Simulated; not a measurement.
# MgF2 (P4_2/mnm): P_Mg, q = −1

Wanted: the geometry of P_Mg at charge −1 in MgF2 (P4_2/mnm), and the states that it brings. We take a cell of 72 host atoms with 1 Mg taken out and 1 P put in.

Program: an electronic-structure code. Level of theory: plane-wave PAW DFT, PBEsol; relaxation and single points of a defect supercell at fixed charge in a uniform background. Results are calculated unless marked as measured.

## (1) Starting point

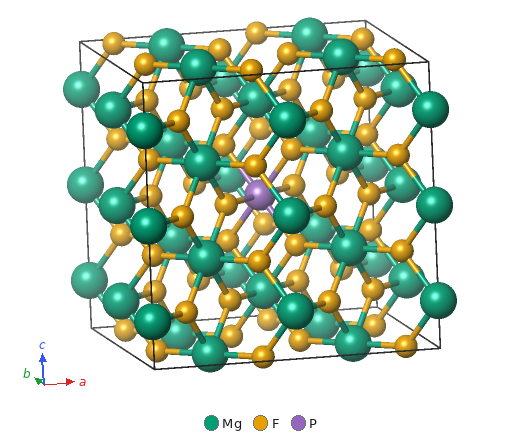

Start, viewed slightly off an axis; magnesium teal, fluorine orange, phosphorus purple. Some periodic images of atoms are drawn too.

The cell holds 72 atoms: 23 Mg, 48 F and 1 P. Its edges and angles: a = 9.279 Å, b = 9.279 Å, c = 9.191 Å, α = 90.0°, β = 90.0°, γ = 90.0°. It derives from MgF2 (space group P4_2/mnm). Nearest the centre at fractional (0.500, 0.500, 0.667): P68 at 0.00 Å, F15 at 1.99 Å, F71 at 1.99 Å, F28 at 2.00 Å, F54 at 2.00 Å, F34 at 2.00 Å, F48 at 2.00 Å, Mg62 at 3.06 Å. The cell carries charge −1.

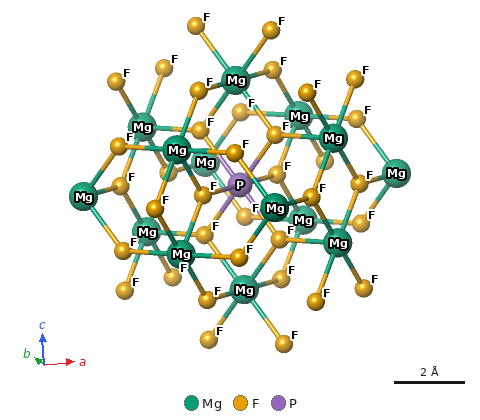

The atoms within 5 Å of the centre.

The host's dielectric constants go in as inputs: (2.03, 2.03, 2.06) for the electrons alone, (5.73, 5.73, 4.84) with the ions, from a response run on this crystal (DFPT, PBEsol) at that run's own cell.

The cell's shortest repeat is 9.2 Å.

## (2) Geometry, PBEsol

Random displacements of about 0.05 Å break the site symmetry at the start, so that the relaxation can reach a distorted minimum if there is one. Forces are taken at one point at (¼, ¼, ¼). The cell holds 1 electron more than the neutral one, with a uniform background that keeps it neutral on the whole.

qm1.relax/input.yaml

```yaml
crystal:
  lattice:
    - [9.27873723, 0.0, 0.0]
    - [0.0, 9.27873723, 0.0]
    - [0.0, 0.0, 9.19092355]
  atoms:
    - { symbol: Mg, position: [0.25, 0.25, 0.16666667] }
    - { symbol: Mg, position: [0.0, 0.0, 0.0] }
    - { symbol: F, position: [0.34826869, 0.34826869, 0.0] }
    - { symbol: F, position: [0.40173131, 0.09826869, 0.16666667] }
    - { symbol: F, position: [0.15173131, 0.15173131, 0.0] }
    - { symbol: F, position: [0.09826869, 0.40173131, 0.16666667] }
    - { symbol: Mg, position: [0.25, 0.25, 0.5] }
    - { symbol: Mg, position: [0.0, 0.0, 0.33333333] }
    - { symbol: F, position: [0.34826869, 0.34826869, 0.33333333] }
    - { symbol: F, position: [0.40173131, 0.09826869, 0.5] }
    - { symbol: F, position: [0.15173131, 0.15173131, 0.33333333] }
    - { symbol: F, position: [0.09826869, 0.40173131, 0.5] }
    - { symbol: Mg, position: [0.25, 0.25, 0.83333333] }
    - { symbol: Mg, position: [0.0, 0.0, 0.66666667] }
    - { symbol: F, position: [0.34826869, 0.34826869, 0.66666667] }
    - { symbol: F, position: [0.40173131, 0.09826869, 0.83333333] }
    - { symbol: F, position: [0.15173131, 0.15173131, 0.66666667] }
    - { symbol: F, position: [0.09826869, 0.40173131, 0.83333333] }
    - { symbol: Mg, position: [0.25, 0.75, 0.16666667] }
    - { symbol: Mg, position: [0.0, 0.5, 0.0] }
    - { symbol: F, position: [0.34826869, 0.84826869, 0.0] }
    - { symbol: F, position: [0.40173131, 0.59826869, 0.16666667] }
    - { symbol: F, position: [0.15173131, 0.65173131, 0.0] }
    - { symbol: F, position: [0.09826869, 0.90173131, 0.16666667] }
    - { symbol: Mg, position: [0.25, 0.75, 0.5] }
    - { symbol: Mg, position: [0.0, 0.5, 0.33333333] }
    - { symbol: F, position: [0.34826869, 0.84826869, 0.33333333] }
    - { symbol: F, position: [0.40173131, 0.59826869, 0.5] }
    - { symbol: F, position: [0.15173131, 0.65173131, 0.33333333] }
    - { symbol: F, position: [0.09826869, 0.90173131, 0.5] }
    - { symbol: Mg, position: [0.25, 0.75, 0.83333333] }
    - { symbol: Mg, position: [0.0, 0.5, 0.66666667] }
    - { symbol: F, position: [0.34826869, 0.84826869, 0.66666667] }
    - { symbol: F, position: [0.40173131, 0.59826869, 0.83333333] }
    - { symbol: F, position: [0.15173131, 0.65173131, 0.66666667] }
    - { symbol: F, position: [0.09826869, 0.90173131, 0.83333333] }
    - { symbol: Mg, position: [0.75, 0.25, 0.16666667] }
    - { symbol: Mg, position: [0.5, 0.0, 0.0] }
    - { symbol: F, position: [0.84826869, 0.34826869, 0.0] }
    - { symbol: F, position: [0.90173131, 0.09826869, 0.16666667] }
    - { symbol: F, position: [0.65173131, 0.15173131, 0.0] }
    - { symbol: F, position: [0.59826869, 0.40173131, 0.16666667] }
    - { symbol: Mg, position: [0.75, 0.25, 0.5] }
    - { symbol: Mg, position: [0.5, 0.0, 0.33333333] }
    - { symbol: F, position: [0.84826869, 0.34826869, 0.33333333] }
    - { symbol: F, position: [0.90173131, 0.09826869, 0.5] }
    - { symbol: F, position: [0.65173131, 0.15173131, 0.33333333] }
    - { symbol: F, position: [0.59826869, 0.40173131, 0.5] }
    - { symbol: Mg, position: [0.75, 0.25, 0.83333333] }
    - { symbol: Mg, position: [0.5, 0.0, 0.66666667] }
    - { symbol: F, position: [0.84826869, 0.34826869, 0.66666667] }
    - { symbol: F, position: [0.90173131, 0.09826869, 0.83333333] }
    - { symbol: F, position: [0.65173131, 0.15173131, 0.66666667] }
    - { symbol: F, position: [0.59826869, 0.40173131, 0.83333333] }
    - { symbol: Mg, position: [0.75, 0.75, 0.16666667] }
    - { symbol: Mg, position: [0.5, 0.5, 0.0] }
    - { symbol: F, position: [0.84826869, 0.84826869, 0.0] }
    - { symbol: F, position: [0.90173131, 0.59826869, 0.16666667] }
    - { symbol: F, position: [0.65173131, 0.65173131, 0.0] }
    - { symbol: F, position: [0.59826869, 0.90173131, 0.16666667] }
    - { symbol: Mg, position: [0.75, 0.75, 0.5] }
    - { symbol: Mg, position: [0.5, 0.5, 0.33333333] }
    - { symbol: F, position: [0.84826869, 0.84826869, 0.33333333] }
    - { symbol: F, position: [0.90173131, 0.59826869, 0.5] }
    - { symbol: F, position: [0.65173131, 0.65173131, 0.33333333] }
    - { symbol: F, position: [0.59826869, 0.90173131, 0.5] }
    - { symbol: Mg, position: [0.75, 0.75, 0.83333333] }
    - { symbol: P, position: [0.5, 0.5, 0.66666667] }
    - { symbol: F, position: [0.84826869, 0.84826869, 0.66666667] }
    - { symbol: F, position: [0.90173131, 0.59826869, 0.83333333] }
    - { symbol: F, position: [0.65173131, 0.65173131, 0.66666667] }
    - { symbol: F, position: [0.59826869, 0.90173131, 0.83333333] }
  host:
    repeats: [2, 2, 3]
    atoms:
      - { symbol: Mg, position: [0.5, 0.5, 0.5] }
      - { symbol: Mg, position: [0.0, 0.0, 0.0] }
      - { symbol: F, position: [0.69653738, 0.69653738, 0.0] }
      - { symbol: F, position: [0.80346262, 0.19653738, 0.5] }
      - { symbol: F, position: [0.30346262, 0.30346262, 0.0] }
      - { symbol: F, position: [0.19653738, 0.80346262, 0.5] }
total_charge: -1
basis:
  ecutwfc: 420
  xc_grid: 2
hamiltonian:
  xc: pbesol
  pseudopotentials: { kind: paw, paw: { folder: soft_1 }, xc_functional: pbe }
kpoints:
  mp_grid: { grid: [1, 1, 1], shift: [0.25, 0.25, 0.25] }
scf:
  occupations: { method: fixed }
  max_iter: 60
output:
  forces: true
  charged_corrections:
    epsilon: [2.03, 2.03, 2.06]
    static_epsilon: [5.73, 5.73, 4.84]
    defect_position: [0.5, 0.5, 0.666667]
relax:
  f_tol: 0.02
  max_steps: 80
  random_displacement: { amplitude: 0.05, seed: 5015 }
checkpoint:
  write: "../qm1.relax.run"
  compress: false
  write_wavefunctions: true
  write_every: 100000
```

Started as:

```
$ dft run input.yaml --threads 4 --pin off --max-ram 15073MiB --backend cpu --events-out ev --progress --plain --runs-dir out
```

Numbers of over 12 decimals in the logs are rounded to 6 here.

The log of the run:

```text
[... repeated set-up lines and file paths are left out, and long positions are rounded to six places ...]
Engine: dft, aarch64-unknown-linux-gnu
Pseudopotentials: kind: paw
Pseudopotential: Mg, paw, valence charge 10, recommended cutoff 420 eV (normal), soft_1/Mg.paw
Pseudopotential: F, paw, valence charge 7, recommended cutoff 420 eV (normal), soft_1/F.paw
Pseudopotential: P, paw, valence charge 5, recommended cutoff 420 eV (normal), soft_1/P.paw
Functional definition: PBEsol
  exchange = pbesol_x
  correlation = pbesol_c
Crystal: 72 atoms, lattice volume = 791.292 Å³
Basis set: ecut = 420 eV, 15483 PW (Γ), exchange–correlation on 128×128×128 points (8 copies of the dense FFT grid, shifted against one another)
Bands: 358, of which v1, the nominal top of the filled ones, is band 286 counted from 1 (285 counted from 0)
Symmetry: 1 space group operations
k-points: 1
Non-local potential: Mg, projectors of the file, l = 0: 3, l = 1: 2, l = 2: 1
Non-local potential: F, projectors of the file, l = 0: 2, l = 1: 2, l = 2: 1
Non-local potential: P, projectors of the file, l = 0: 2, l = 1: 2, l = 2: 1
PAW form: soft (Blöchl's): semilocal exchange-correlation on the pseudo side does not see the compensation charge
PAW frozen core: Mg, regenerated for the run's functional, and the local potential with it (the file was generated under x = pbe(κ = 0.804, μ = 0.219515), c = pbe(β = 0.066725))
PAW frozen core: F, regenerated for the run's functional, and the local potential with it (the file was generated under x = pbe(κ = 0.804, μ = 0.219515), c = pbe(β = 0.066725))
PAW frozen core: P, regenerated for the run's functional, and the local potential with it (the file was generated under x = pbe(κ = 0.804, μ = 0.219515), c = pbe(β = 0.066725))
PAW one-centre angular grid: Mg, 110 points (default); XC on 64 Gauss nodes
PAW one-centre angular grid: F, 110 points (default); XC on 64 Gauss nodes
PAW one-centre angular grid: P, 110 points (default); XC on 64 Gauss nodes
Initial density: superposition of atomic densities (chi_scale 0.1, normalization cell, long waves kept (reshape's long-wave potential 0.35 eV rms))
Initial wavefunctions: pseudopotential atomic-orbital guess
Functional: x = pbesol(κ = 0.804, μ = 0.123457), c = pbesol(β = 0.046)
SCF iter   1: F=—  HF=-83266.274468 eV  |F-HF|=—  |Δ(HF+E_count)|=         —  Δρ=1.16e-1  dr2=8.13e1  ethr=3.10e-3  ⟨swp⟩=4.0  Hψ=1208  notcnv=0  defer=70
preconditioner: auto → Resta (q_TF=auto, 2.585 Å⁻¹)  ε∞=3.7  [insulator: Δε(μ)=1.084 eV  Ē_g=13.675 eV  n_scr=250 (ndim 8)  ℏωp=22.6 eV  f_vac=0.004  ε∞_Penn≈3.7]
SCF iter   2: F=—  HF=-83242.307794 eV  |F-HF|=—  |Δ(HF+E_count)|=    2.40e1  Δρ=4.69e-2  dr2=1.78e1  ethr=3.10e-3  ⟨swp⟩=3.0  Hψ=653  notcnv=0  defer=70
SCF iter   3: F=—  HF=-83239.957253 eV  |F-HF|=—  |Δ(HF+E_count)|=    2.35e0  Δρ=2.78e-2  dr2=1.02e1  ethr=3.10e-3  ⟨swp⟩=4.0  Hψ=653  notcnv=0  defer=68
SCF iter   4: F=—  HF=-83239.101973 eV  |F-HF|=—  |Δ(HF+E_count)|=   8.55e-1  Δρ=1.67e-2  dr2=4.88e0  ethr=1.77e-3  ⟨swp⟩=3.0  Hψ=536  notcnv=0  defer=70
SCF iter   5: F=—  HF=-83238.371372 eV  |F-HF|=—  |Δ(HF+E_count)|=   7.31e-1  Δρ=1.04e-2  dr2=1.77e0  ethr=8.52e-4  ⟨swp⟩=2.0  Hψ=386  notcnv=0  defer=70
SCF iter   6: F=—  HF=-83238.133246 eV  |F-HF|=—  |Δ(HF+E_count)|=   2.38e-1  Δρ=5.15e-3  dr2=6.58e-1  ethr=3.10e-4  ⟨swp⟩=3.0  Hψ=298  notcnv=0  defer=70
SCF iter   7: F=—  HF=-83238.125412 eV  |F-HF|=—  |Δ(HF+E_count)|=   7.83e-3  Δρ=5.43e-3  dr2=4.71e-1  ethr=1.15e-4  ⟨swp⟩=2.0  Hψ=384  notcnv=0  defer=70
SCF iter   8: F=—  HF=-83238.114521 eV  |F-HF|=—  |Δ(HF+E_count)|=   1.09e-2  Δρ=5.09e-3  dr2=3.39e-1  ethr=8.23e-5  ⟨swp⟩=3.0  Hψ=298  notcnv=0  defer=70
SCF iter   9: F=—  HF=-83238.110252 eV  |F-HF|=—  |Δ(HF+E_count)|=   4.27e-3  Δρ=3.45e-3  dr2=1.72e-1  ethr=5.93e-5  ⟨swp⟩=1.0  Hψ=292  notcnv=0  defer=70
SCF iter  10: F=—  HF=-83238.110381 eV  |F-HF|=—  |Δ(HF+E_count)|=   1.29e-4  Δρ=4.29e-3  dr2=2.93e-1  ethr=3.01e-5  ⟨swp⟩=2.0  Hψ=295  notcnv=0  defer=70
SCF iter  11: F=—  HF=-83238.107548 eV  |F-HF|=—  |Δ(HF+E_count)|=   2.83e-3  Δρ=1.38e-3  dr2=3.00e-2  ethr=3.01e-5  ⟨swp⟩=1.0  Hψ=292  notcnv=0  defer=70
SCF iter  12: F=—  HF=-83238.107426 eV  |F-HF|=—  |Δ(HF+E_count)|=   1.21e-4  Δρ=1.30e-3  dr2=2.74e-2  ethr=5.24e-6  ⟨swp⟩=1.0  Hψ=292  notcnv=0  defer=70
SCF iter  13: F=—  HF=-83238.107102 eV  |F-HF|=—  |Δ(HF+E_count)|=   3.24e-4  Δρ=5.83e-4  dr2=5.24e-3  ethr=4.78e-6  ⟨swp⟩=1.0  Hψ=292  notcnv=0  defer=70
SCF iter  14: F=—  HF=-83238.108830 eV  |F-HF|=—  |Δ(HF+E_count)|=   1.73e-3  Δρ=2.68e-4  dr2=1.11e-3  ethr=9.16e-7  ⟨swp⟩=2.0  Hψ=391  notcnv=0  defer=70
SCF iter  15: F=—  HF=-83238.108814 eV  |F-HF|=—  |Δ(HF+E_count)|=   1.56e-5  Δρ=1.26e-4  dr2=2.77e-4  ethr=1.94e-7  ⟨swp⟩=2.0  Hψ=334  notcnv=0  defer=70
SCF iter  16: F=—  HF=-83238.108810 eV  |F-HF|=—  |Δ(HF+E_count)|=   4.09e-6  Δρ=3.87e-5  dr2=2.51e-5  ethr=4.85e-8  ⟨swp⟩=2.0  Hψ=337  notcnv=0  defer=70
SCF iter  17: F=-83238.108810 eV  HF=-83238.108810 eV  |F-HF|=9.25e-8  |Δ(HF+E_count)|=   2.67e-7  Δρ=4.01e-6  dr2=2.29e-7  ethr=1.75e-9  ⟨swp⟩=4.0  Hψ=844  notcnv=0
SCF 1 converged in 17 iterations: F = -83238.108810 eV  dr2 = 2.29e-7
  greatest PAW one-centre occupation: 1.000 electrons in one spin orbital (limit 2), on the Mg atom at site 13 (counted from 0), in its partial waves of l = 0
relax step   1: F+E_penalty+E_count = -83238.10880975 eV  Δ(F+E_penalty+E_count) = +0.000e0 eV  max|allowed force component| = 2.189e0 eV/Å  Δτ_max = 0.0000 Å  (17 SCF iters, dr2 threshold 1.00e-5 eV, accepted)
[... the SCF cycles and remarks between the steps are left out from here to the last step ...]
relax step   2: F+E_penalty+E_count = -83239.36553103 eV  Δ(F+E_penalty+E_count) = -1.257e0 eV  max|allowed force component| = 2.356e0 eV/Å  Δτ_max = 0.1105 Å  (14 SCF iters, dr2 threshold 1.00e-4 eV, accepted)
relax step   3: F+E_penalty+E_count = -83240.96407572 eV  Δ(F+E_penalty+E_count) = -1.599e0 eV  max|allowed force component| = 2.283e0 eV/Å  Δτ_max = 0.1936 Å  (8 SCF iters, dr2 threshold 1.00e-4 eV, accepted)
relax step   4: F+E_penalty+E_count = -83241.91095628 eV  Δ(F+E_penalty+E_count) = -9.469e-1 eV  max|allowed force component| = 9.786e-1 eV/Å  Δτ_max = 0.1932 Å  (6 SCF iters, dr2 threshold 1.00e-4 eV, accepted)
relax step   5: F+E_penalty+E_count = -83242.33638721 eV  Δ(F+E_penalty+E_count) = -4.254e-1 eV  max|allowed force component| = 4.774e-1 eV/Å  Δτ_max = 0.2000 Å  (6 SCF iters, dr2 threshold 1.00e-4 eV, accepted)
relax step   6: F+E_penalty+E_count = -83242.53231351 eV  Δ(F+E_penalty+E_count) = -1.959e-1 eV  max|allowed force component| = 3.074e-1 eV/Å  Δτ_max = 0.0982 Å  (5 SCF iters, dr2 threshold 4.19e-5 eV, accepted)
relax step   7: F+E_penalty+E_count = -83242.52706294 eV  Δ(F+E_penalty+E_count) = +5.251e-3 eV  max|allowed force component| = 3.324e-1 eV/Å  Δτ_max = 0.2000 Å  (7 SCF iters, dr2 threshold 2.25e-5 eV, rejected (line search))
relax step   8: F+E_penalty+E_count = -83242.62179854 eV  Δ(F+E_penalty+E_count) = -8.949e-2 eV  max|allowed force component| = 1.129e-1 eV/Å  Δτ_max = 0.0974 Å  (8 SCF iters, accepted)
relax step   9: F+E_penalty+E_count = -83242.63594034 eV  Δ(F+E_penalty+E_count) = -1.414e-2 eV  max|allowed force component| = 6.327e-2 eV/Å  Δτ_max = 0.1000 Å  (7 SCF iters, dr2 threshold 1.72e-6 eV, accepted)
relax step  10: F+E_penalty+E_count = -83242.64796101 eV  Δ(F+E_penalty+E_count) = -1.202e-2 eV  max|allowed force component| = 3.283e-2 eV/Å  Δτ_max = 0.1500 Å  (7 SCF iters, dr2 threshold 5.40e-7 eV, accepted)
relax step  11: F+E_penalty+E_count = -83242.64377037 eV  Δ(F+E_penalty+E_count) = +4.191e-3 eV  max|allowed force component| = 5.909e-2 eV/Å  Δτ_max = 0.1218 Å  (7 SCF iters, rejected (line search))
relax step  12: F+E_penalty+E_count = -83242.64997271 eV  Δ(F+E_penalty+E_count) = -2.012e-3 eV  max|allowed force component| = 5.371e-3 eV/Å  Δτ_max = 0.0304 Å  (7 SCF iters, accepted)
SCF iter   1: F=—  HF=-83242.648461 eV  |F-HF|=—  |Δ(HF+E_count)|=         —  Δρ=8.97e-4  dr2=2.03e-3  ethr=3.68e-6  ⟨swp⟩=5.0  Hψ=693  notcnv=0  defer=70
SCF iter   2: F=—  HF=-83242.648288 eV  |F-HF|=—  |Δ(HF+E_count)|=   1.72e-4  Δρ=4.49e-4  dr2=5.18e-4  ethr=3.55e-7  ⟨swp⟩=2.0  Hψ=582  notcnv=0  defer=70
SCF iter   3: F=—  HF=-83242.648319 eV  |F-HF|=—  |Δ(HF+E_count)|=   3.03e-5  Δρ=5.99e-5  dr2=1.71e-5  ethr=9.05e-8  ⟨swp⟩=2.0  Hψ=504  notcnv=0  defer=69
SCF iter   4: F=—  HF=-83242.649939 eV  |F-HF|=—  |Δ(HF+E_count)|=   1.62e-3  Δρ=3.28e-5  dr2=4.93e-6  ethr=2.99e-9  ⟨swp⟩=2.0  Hψ=504  notcnv=0  defer=69
SCF iter   5: F=—  HF=-83242.649938 eV  |F-HF|=—  |Δ(HF+E_count)|=   5.13e-7  Δρ=6.92e-6  dr2=2.87e-7  ethr=8.63e-10  ⟨swp⟩=2.0  Hψ=477  notcnv=0  defer=69
SCF iter   6: F=—  HF=-83242.649938 eV  |F-HF|=—  |Δ(HF+E_count)|=   1.29e-7  Δρ=5.40e-6  dr2=1.46e-7  ethr=1.75e-11  ⟨swp⟩=5.0  Hψ=1134  notcnv=0
SCF iter   7: F=-83242.649938 eV  HF=-83242.649938 eV  |F-HF|=2.90e-9  |Δ(HF+E_count)|=   2.56e-8  Δρ=6.74e-7  dr2=2.91e-9  ethr=1.75e-11  ⟨swp⟩=4.0  Hψ=1033  notcnv=0
SCF 13 converged in 7 iterations: F = -83242.649938 eV  dr2 = 2.91e-9
relax step  13: F+E_penalty+E_count = -83242.64993817 eV  Δ(F+E_penalty+E_count) = +3.455e-5 eV  max|allowed force component| = 1.813e-2 eV/Å  Δτ_max = 0.0250 Å  (7 SCF iters, accepted)
NSCF: frozen V_eff on 1 k-points
the band table was solved once a step of the walk had ended and its energy, with any forces and stress, was formed, with the checks that follow a solve (1483 applications of the Hamiltonian). They found nothing against the state; [...]
SCF converged after 7 iterations
Free energy (F): -83242.649938 eV
Harris-Foulkes:  -83242.649938 eV  (|F-HF|=2.90e-9)
Internal energy: -83242.649938 eV  (E = F + TS)
E sigma→0 (E₀):  -83242.649938 eV
Fermi energy:    7.443899 eV
--- Per-component energies (eV) ---
  E_band       = -9530.548864
  E_kinetic    = 11256.743654
  E_local      = -65595.662520  (includes V_loc(G=0)·N_el)
  E_nonlocal   = 8730.226544
  E_hartree    = 23076.301208
  E_xc         = -4359.908570
  E_vxc        = -5599.558461  (∫ρ·V_xc dr)
  E_paw        = -16727.599425  (= ΣΔE_a)
  E_vpaw       = -4474.932773  (= ΣTr[D̂ρ^β])
  E_aug_tail   = 0.029906  (compensation charges beyond the density's cutoff)
  E_ewald      = -39626.217913
  E_core_change = 3.437177  (= ΣΔE_core)
  E_smearing   = -0.000000  (= −TS)
  E_closure    = -0.000000  (closes the sum)
  E_deformation_potential = -12.832888  (in the stress; not in F)
  Σ components = -83242.649938   (vs F -83242.649938, Δ=0.00e0)
--- Forces (eV/Å), atoms counted from 1 ---
  atom   1  Mg    -0.00005561     0.00003346     0.00072588
  atom   2  Mg    -0.00159950     0.00058081     0.00356441
  [... 12 atoms left out ...]
  atom  15  F     -0.00094946    -0.00057095    -0.00365108
  [... 12 atoms left out ...]
  atom  28  F     -0.00077641    -0.00174196     0.00492254
  [... 5 atoms left out ...]
  atom  34  F      0.01812500    -0.00917509    -0.00111297
  atom  35  F      0.00085445    -0.00184403    -0.00473050
  [... 12 atoms left out ...]
  atom  48  F     -0.01658993     0.00474579     0.00186085
  [... 5 atoms left out ...]
  atom  54  F      0.00234900    -0.00104215    -0.00555361
  [... 1 atom left out ...]
  atom  56  Mg    -0.00405939     0.00505061    -0.00316944
  [... 5 atoms left out ...]
  atom  62  Mg     0.00288530    -0.00471055     0.00286502
  [... 5 atoms left out ...]
  atom  68  P     -0.00001106    -0.00001714     0.00101352
  [... 2 atoms left out ...]
  atom  71  F      0.00044770    -0.00065572     0.00301159
  [... 1 atom left out ...]
  max |Σ_I F_I| component: 5.04e-6 eV/Å
--- Charged-cell corrections in eV (Makov–Payne, q = -1.000 e, ε = [5.730, 5.730, 4.840]) ---
  F (periodic)     = -83242.649938  (uncorrected; the corrections below are reported, never added to it)
  E_corr1          = +0.406973  (monopole, q²α_M/2ε̄L, of the cell on which ε is isotropic)
  F Makov-Payne    = -83242.242965  (F + E_corr1; no measured alignment; for a localised charge, not one spread in a band: unchecked)
  no potential alignment in this run, which stands beside a crystal: run the host's input off dft write-host-input, and read the two finished runs by dft place-levels (neither reads a slab, a wire or a sheet, whose cell leaves a vacuum)
--- Band table (eV) ---
  k-point 0: bands = ["-68.3979", "-68.3963", "-68.3859", "-68.3805", [... 350 left out ...] "17.7943", "17.8077", "17.8655", "17.9115"]
--- Relaxed structure (13 steps of the walk, 11 accepted, 0 SCFs on fresh bases) ---
  F+E_penalty+E_count = -83242.64993817 eV   max|allowed force component| = 1.813e-2 eV/Å
  atoms:
    - { symbol: Mg, position: [0.252091, 0.250394, 0.169576] }
    - { symbol: Mg, position: [0.000339, -0.003116, 0.001633] }
    [... 12 atoms left out ...]
    - { symbol: F, position: [0.339807, 0.345824, 0.672324] }
    [... 12 atoms left out ...]
    - { symbol: F, position: [0.397795, 0.599277, 0.490670] }
    [... 5 atoms left out ...]
    - { symbol: F, position: [0.337462, 0.594791, 0.912186] }
    - { symbol: F, position: [0.145243, 0.657327, 0.667263] }
    [... 12 atoms left out ...]
    - { symbol: F, position: [0.663004, 0.405994, 0.421858] }
    [... 5 atoms left out ...]
    - { symbol: F, position: [0.602192, 0.401043, 0.843259] }
    [... 1 atom left out ...]
    - { symbol: Mg, position: [0.492580, 0.501801, 3.056747905433918e-5] }
    [... 5 atoms left out ...]
    - { symbol: Mg, position: [0.507534, 0.498450, 0.333994] }
    [... 5 atoms left out ...]
    - { symbol: P, position: [0.499907, 0.500104, 0.666909] }
    [... 2 atoms left out ...]
    - { symbol: F, position: [0.660111, 0.654452, 0.661594] }
    [... 1 atom left out ...]
```

Run time: 2.9 min. Hardware: 4 threads of Arm Neoverse V1, shared host; peak memory 1.8 GiB; 11 min of CPU time.

(Continued in part 2 of 2.)

[Logs are printed without paths, hosts, clocks, repeated set-up lines and the standing remarks that a program may print on its own settings, such as how far it seeks lower states.]

[Hosts, paths, dates, database ids (printed as entryN), source tags and the programs' standing remarks are cut or masked in the printed files.]

[A defect's name tells the site on which it was built; relaxed atoms can leave that site.]

[For some hosts the program warned that the k-mesh of the response run may be too coarse for force constants and the static dielectric constant; such warnings are not shown here.]
